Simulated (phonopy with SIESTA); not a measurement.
# Atomic motion in the optical modes of Mg₂Ge

Mg₂Ge, cubic, space group Fm3̄m (No. 225), a = 6.381 Å. Drawn are two of the zone-centre modes. The arrows give direction and relative size of each atom's displacement. Modes computed with LDA in SIESTA and phonopy by finite displacements in a 1 × 1 × 1 supercell (10 × 10 × 10 k-points for the unit cell).

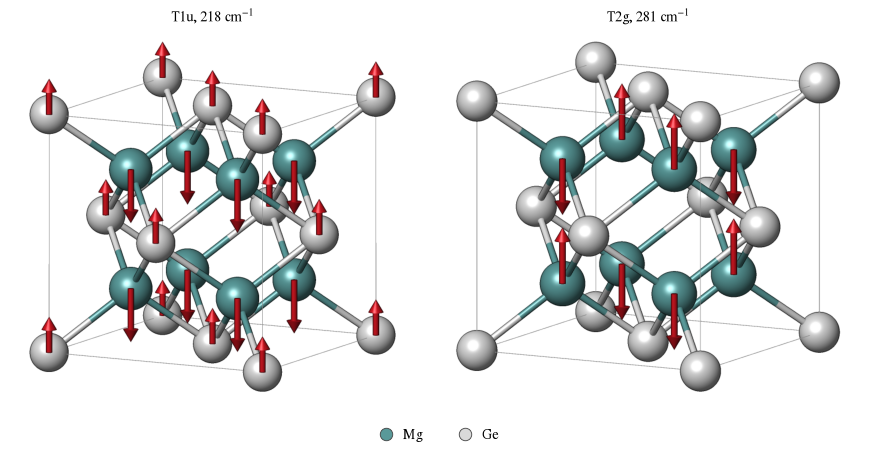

- The T1u mode at 218 cm⁻¹ is threefold, so the motion can also point elsewhere; in it Mg has 60 % of the kinetic energy.
- The T2g mode at 281 cm⁻¹ is threefold, so the motion can also point elsewhere; in it only Mg atoms move.

Measured cost: 1.8 min on 4 threads of Intel Xeon at 2.50GHz (Skylake/Cascade Lake), shared host (SIESTA, forces on displaced supercells, LDA, Mg2Ge, 3 atoms, k-mesh 10×10×10, basis DZP, supercell 1×1×1).
